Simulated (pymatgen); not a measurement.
# RbFe₂S₃ with part of its Fe replaced by Mg

RbFe₂S₃ (space group Cmcm, No. 63), a = 9.220 Å, b = 11.243 Å and c = 5.445 Å. Kinematic patterns for neutrons of 2.41 Å, with 30 % of the Fe atoms replaced at random by Mg. Each pattern is scaled to its strongest line.

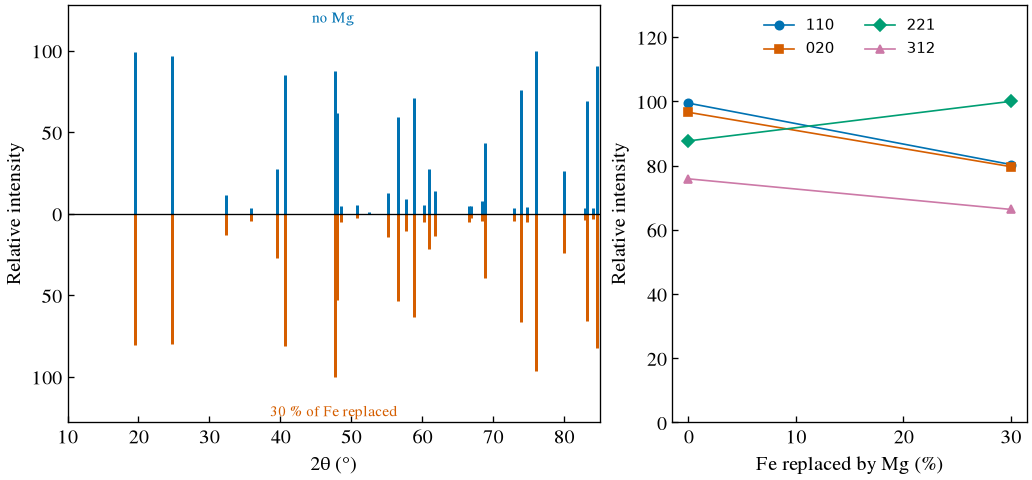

(110) at 19.46° changes most, from 99 % of the strongest line to 80 %. For neutrons Fe has a scattering length of 9.4 fm and Mg one of 5.4 fm, so the site's average goes to 8.2 fm. The cell was kept fixed, so the lines stay where they are; in a real solid solution the lattice constants would change too and shift them.

Values given without a source come from calculations.

Wall times of the underlying runs (pymatgen, neutron powder pattern, RbFe2S3): 2 runs, 1.5 s each, on 1 thread of Arm Neoverse V1, shared host.
